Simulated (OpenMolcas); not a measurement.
# Multiconfigurational calculation, with input and output: Cr²⁺

Cr²⁺, among 4 point charges of −3 e at 2.22 Å, tetrahedron (Td), whose field is part of the energies. Computed at this level: state-averaged SS-CASPT2, IPEA shift 0.25, imaginary shift 0.1 hartree, closed shells 3s 3p correlated, active space 4 electrons in the shell 3d, basis ANO-RCC-VDZP, DKH2 scalar Hamiltonian, spin-orbit coupling by RASSI with atomic mean-field integrals (OpenMolcas).

## Input file
```
&GATEWAY
Coord
1

Cr 0.0 0.0 0.0
Basis=ANO-RCC-VDZP
Group=NoSym
NoMove
AngMom=0.0 0.0 0.0
AMFI
XField
4 Angstrom 0
1.281718 1.281718 1.281718 -3.000000
1.281718 -1.281718 -1.281718 -3.000000
-1.281718 1.281718 -1.281718 -3.000000
-1.281718 -1.281718 1.281718 -3.000000
&SEWARD
&RASSCF
FileOrb=start.orb
Symmetry=1
Spin=5
nActEl=4 0 0
Inactive=9
Ras2=5
CIRoot=5 5 1
SDav=5
CIMx=300
Iter=120 100
PrWF=0.3
OrbListing=Nothing
MaxOrb=0
>>> COPY $Project.JobIph JOB001
&RASSCF
FileOrb=start.orb
Symmetry=1
Spin=3
nActEl=4 0 0
Inactive=9
Ras2=5
CIRoot=45 45 1
SDav=45
CIMx=300
Iter=120 100
PrWF=0.3
OrbListing=Nothing
MaxOrb=0
>>> COPY $Project.JobIph JOB002
&RASSCF
FileOrb=start.orb
Symmetry=1
Spin=1
nActEl=4 0 0
Inactive=9
Ras2=5
CIRoot=50 50 1
SDav=50
CIMx=300
Iter=120 100
PrWF=0.3
OrbListing=Nothing
MaxOrb=0
>>> COPY $Project.JobIph JOB003
&RASSI
NrOfJobIphs=3 5 45 50
1 2 3 4 5
1 2 3 4 5 6 7 8 9 10 11 12 13 14 15 16 17 18 19 20 21 22 23 24 25 26 27
28 29 30 31 32 33 34 35 36 37 38 39 40 41 42 43 44 45
1 2 3 4 5 6 7 8 9 10 11 12 13 14 15 16 17 18 19 20 21 22 23 24 25 26 27
28 29 30 31 32 33 34 35 36 37 38 39 40 41 42 43 44 45 46 47 48 49 50
IphNames
JOB001
JOB002
JOB003
EJob
SpinOrbit
DIPRint=1.0
SOCoupling=1000.0
Subsets=2
Property=9
'ANGMOM' 1 'ANGMOM' 2 'ANGMOM' 3 'MLTPL  1' 1 'MLTPL  1' 2 'MLTPL  1' 3
'AMFI' 1 'AMFI' 2 'AMFI' 3
SOProperty=3
'ANGMOM' 1 'ANGMOM' 2 'ANGMOM' 3
>>> COPY JOB001 $Project.JobIph
&CASPT2
Multistate=5 1 2 3 4 5
NoMult
Frozen=5
IPEA=0.25
Imaginary=0.1
MaxIter=60
WThr=0.0 0.3 0.05
PrWF=0.5
NoMix
>>> COPY JOB002 $Project.JobIph
&CASPT2
Multistate=45 1 2 3 4 5 6 7 8 9 10 11 12 13 14 15 16 17 18 19 20 21 22
23 24 25 26 27 28 29 30 31 32 33 34 35 36 37 38 39 40 41 42 43 44 45
NoMult
Frozen=5
IPEA=0.25
Imaginary=0.1
MaxIter=60
WThr=0.0 0.3 0.05
PrWF=0.5
NoMix
>>> COPY JOB003 $Project.JobIph
&CASPT2
Multistate=50 1 2 3 4 5 6 7 8 9 10 11 12 13 14 15 16 17 18 19 20 21 22
23 24 25 26 27 28 29 30 31 32 33 34 35 36 37 38 39 40 41 42 43 44 45 46
47 48 49 50
NoMult
Frozen=5
IPEA=0.25
Imaginary=0.1
MaxIter=60
WThr=0.0 0.3 0.05
PrWF=0.5
NoMix
```

The file start.orb holds starting orbitals from an earlier step. A driver script formed the levels outside the program, from RASSI's spin-orbit matrix and the CASPT2 energies (for multi-state variants, the effective Hamiltonian), averaged over the components of each term or state. The log and the time are those of the CASPT2 step.

## The program's output (extracts)
```
--- CASPT2 ---
Orbital specifications:
      -----------------------

      Symmetry species                           1
                                                 a
      Frozen orbitals                            5
      Inactive orbitals                          4
      Active orbitals                            5
      Secondary orbitals                        20
      Deleted orbitals                           0
      Number of basis functions                 34
Type of calculation                        SS-CASPT2
      Fock operator                              state-specific
      IPEA shift                                 0.25
      Real shift                                 0.00
      Imaginary shift                            0.10
      The input orbitals will be transformed to quasi-canonical
Reference energy:       -1054.6074400523
      E2 (Non-variational):      -0.3083000633
      Shift correction:          -0.0002577757
      E2 (Variational):          -0.3085578390
      Total energy:           -1054.9159978913
      Residual norm:              0.0000001381
      Reference weight:           0.94029
      Contributions to the CASPT2 correlation energy
      Active & Virtual Only:         -0.0477476090
      One Inactive Excited:          -0.1434457087
      Two Inactive Excited:          -0.1171067456
Reference energy:       -1054.6074400523
      E2 (Non-variational):      -0.3082841869
      Shift correction:          -0.0002568373
      E2 (Variational):          -0.3085410242
      Total energy:           -1054.9159810765
      Residual norm:              0.0000001368
      Reference weight:           0.94032
      Contributions to the CASPT2 correlation energy
      Active & Virtual Only:         -0.0477388147
      One Inactive Excited:          -0.1434389730
      Two Inactive Excited:          -0.1171063993
::    CASPT2 Root  1     Total energy:  -1054.91599789
::    CASPT2 Root  2     Total energy:  -1054.91598108
::    CASPT2 Root  3     Total energy:  -1054.91597562
::    CASPT2 Root  4     Total energy:  -1054.90891182
::    CASPT2 Root  5     Total energy:  -1054.90896022
--- CASPT2 ---
Orbital specifications:
      -----------------------

      Symmetry species                           1
                                                 a
      Frozen orbitals                            5
      Inactive orbitals                          4
      Active orbitals                            5
      Secondary orbitals                        20
      Deleted orbitals                           0
      Number of basis functions                 34
Type of calculation                        SS-CASPT2
      Fock operator                              state-specific
      IPEA shift                                 0.25
      Real shift                                 0.00
      Imaginary shift                            0.10
      The input orbitals will be transformed to quasi-canonical
Reference energy:       -1054.5232822622
      E2 (Non-variational):      -0.3134005615
      Shift correction:          -0.0005699680
      E2 (Variational):          -0.3139705296
      Total energy:           -1054.8372527918
      Residual norm:              0.0000003210
      Reference weight:           0.93797
      Contributions to the CASPT2 correlation energy
      Active & Virtual Only:         -0.0502147213
      One Inactive Excited:          -0.1484087519
      Two Inactive Excited:          -0.1147770883
Reference energy:       -1054.5232822622
      E2 (Non-variational):      -0.3133083648
      Shift correction:          -0.0005803165
      E2 (Variational):          -0.3138886813
      Total energy:           -1054.8371709435
      Residual norm:              0.0000003183
      Reference weight:           0.93806
      Contributions to the CASPT2 correlation energy
      Active & Virtual Only:         -0.0501523202
      One Inactive Excited:          -0.1483844785
      Two Inactive Excited:          -0.1147715662
::    CASPT2 Root  1     Total energy:  -1054.83725279
::    CASPT2 Root  2     Total energy:  -1054.83717094
::    CASPT2 Root  3     Total energy:  -1054.83680389
::    CASPT2 Root  4     Total energy:  -1054.83776890
::    CASPT2 Root  5     Total energy:  -1054.83786277
::    CASPT2 Root  6     Total energy:  -1054.83857819
::    CASPT2 Root  7     Total energy:  -1054.83889551
::    CASPT2 Root  8     Total energy:  -1054.83816022
::    CASPT2 Root  9     Total energy:  -1054.83886605
::    CASPT2 Root 10     Total energy:  -1054.83689774
::    CASPT2 Root 11     Total energy:  -1054.83724778
::    CASPT2 Root 12     Total energy:  -1054.84053125
::    CASPT2 Root 13     Total energy:  -1054.84057015
::    CASPT2 Root 14     Total energy:  -1054.84051832
::    CASPT2 Root 15     Total energy:  -1054.83384391
::    CASPT2 Root 16     Total energy:  -1054.83390254
::    CASPT2 Root 17     Total energy:  -1054.83363555
::    CASPT2 Root 18     Total energy:  -1054.83499549
::    CASPT2 Root 19     Total energy:  -1054.83327947
::    CASPT2 Root 20     Total energy:  -1054.83310949
::    CASPT2 Root 21     Total energy:  -1054.83380585
::    CASPT2 Root 22     Total energy:  -1054.82513550
::    CASPT2 Root 23     Total energy:  -1054.82512778
::    CASPT2 Root 24     Total energy:  -1054.82522516
::    CASPT2 Root 25     Total energy:  -1054.82154561
::    CASPT2 Root 26     Total energy:  -1054.82140698
::    CASPT2 Root 27     Total energy:  -1054.82156574
::    CASPT2 Root 28     Total energy:  -1054.82155841
::    CASPT2 Root 29     Total energy:  -1054.82156257
::    CASPT2 Root 30     Total energy:  -1054.82039850
--- CASPT2 ---
Orbital specifications:
      -----------------------

      Symmetry species                           1
                                                 a
      Frozen orbitals                            5
      Inactive orbitals                          4
      Active orbitals                            5
      Secondary orbitals                        20
      Deleted orbitals                           0
      Number of basis functions                 34
Type of calculation                        SS-CASPT2
      Fock operator                              state-specific
      IPEA shift                                 0.25
      Real shift                                 0.00
      Imaginary shift                            0.10
      The input orbitals will be transformed to quasi-canonical
Reference energy:       -1054.4865489498
      E2 (Non-variational):      -0.3070108683
      Shift correction:          -0.0001255057
      E2 (Variational):          -0.3071363740
      Total energy:           -1054.7936853238
      Residual norm:              0.0000002159
      Reference weight:           0.94713
      Contributions to the CASPT2 correlation energy
      Active & Virtual Only:         -0.0459075569
      One Inactive Excited:          -0.1473132235
      Two Inactive Excited:          -0.1137900879
Reference energy:       -1054.4832188929
      E2 (Non-variational):      -0.3114570089
      Shift correction:          -0.0001831195
      E2 (Variational):          -0.3116401284
      Total energy:           -1054.7948590213
      Residual norm:              0.0000004436
      Reference weight:           0.94364
      Contributions to the CASPT2 correlation energy
      Active & Virtual Only:         -0.0472667592
      One Inactive Excited:          -0.1510880270
      Two Inactive Excited:          -0.1131022228
::    CASPT2 Root  1     Total energy:  -1054.79368532
::    CASPT2 Root  2     Total energy:  -1054.79485902
::    CASPT2 Root  3     Total energy:  -1054.79524927
::    CASPT2 Root  4     Total energy:  -1054.79521407
::    CASPT2 Root  5     Total energy:  -1054.79950123
::    CASPT2 Root  6     Total energy:  -1054.79953285
::    CASPT2 Root  7     Total energy:  -1054.80037334
::    CASPT2 Root  8     Total energy:  -1054.79882375
::    CASPT2 Root  9     Total energy:  -1054.79928719
::    CASPT2 Root 10     Total energy:  -1054.79767331
::    CASPT2 Root 11     Total energy:  -1054.79788981
::    CASPT2 Root 12     Total energy:  -1054.79734546
::    CASPT2 Root 13     Total energy:  -1054.80100350
::    CASPT2 Root 14     Total energy:  -1054.80365275
::    CASPT2 Root 15     Total energy:  -1054.80518399
::    CASPT2 Root 16     Total energy:  -1054.80381318
::    CASPT2 Root 17     Total energy:  -1054.80451658
::    CASPT2 Root 18     Total energy:  -1054.80130910
::    CASPT2 Root 19     Total energy:  -1054.80102080
::    CASPT2 Root 20     Total energy:  -1054.80205416
::    CASPT2 Root 21     Total energy:  -1054.80185393
::    CASPT2 Root 22     Total energy:  -1054.80137381
::    CASPT2 Root 23     Total energy:  -1054.79879006
::    CASPT2 Root 24     Total energy:  -1054.77644344
::    CASPT2 Root 25     Total energy:  -1054.77644706
::    CASPT2 Root 26     Total energy:  -1054.77643865
::    CASPT2 Root 27     Total energy:  -1054.77102885
::    CASPT2 Root 28     Total energy:  -1054.77076783
::    CASPT2 Root 29     Total energy:  -1054.75300711
::    CASPT2 Root 30     Total energy:  -1054.75138558
```

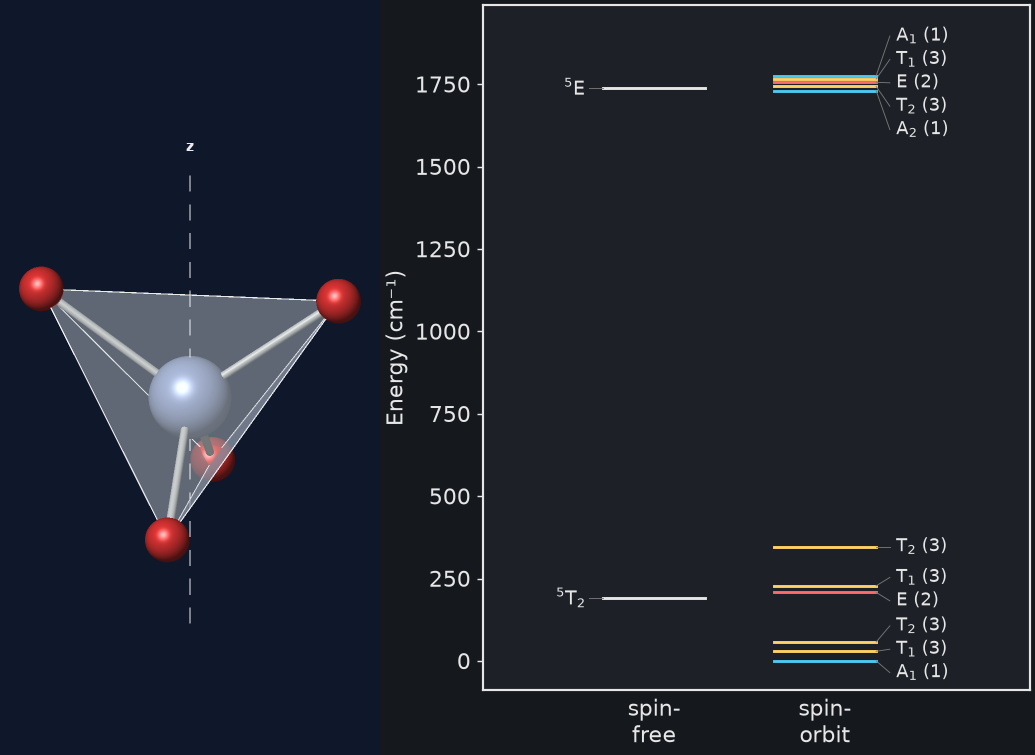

*Cr²⁺ (3d⁴) among 4 point charges of −3 e at 2.22 Å, arranged as: tetrahedron (Td), with its levels. Labels give the representation in O, Td, D4 or D3 as the site allows (double group for half-integer spin) where it could be assigned and, in brackets, the degeneracy; spin-free states, where drawn, share the zero of the spin-orbit levels.*

The ground level is A₁, non-degenerate, 100 % from states of spin multiplicity 5. The next level lies at 29 cm⁻¹ (T₁). The lowest spin-free state is ⁵T₂, from the free-ion D term; of the same spin there follows at 1,550 cm⁻¹ (⁵E) above it.

## Key numbers

- outcome: converged; degenerate states are split by up to 414 cm⁻¹
- energy of the lowest spin-free term: −1054.91598 hartree
- energy of the lowest spin-orbit level: −1054.91685 hartree
- CASPT2 correlation energy: −0.3085 hartree
- largest spread among components of a term: 413.9 cm⁻¹
- lowest reference weight: 0.901
- hardware: 1 CPU thread, shared host
- wall time: 5.7 s

## Notes

The components of ³T1, which symmetry makes degenerate, are split by 414 cm⁻¹ in CASPT2, and those of 21 more by over 50 cm⁻¹. This is an artefact; the levels of such states rest on averages and are uncertain by about as much. Limits: point charges lack covalency, field too small at true ligand charges.
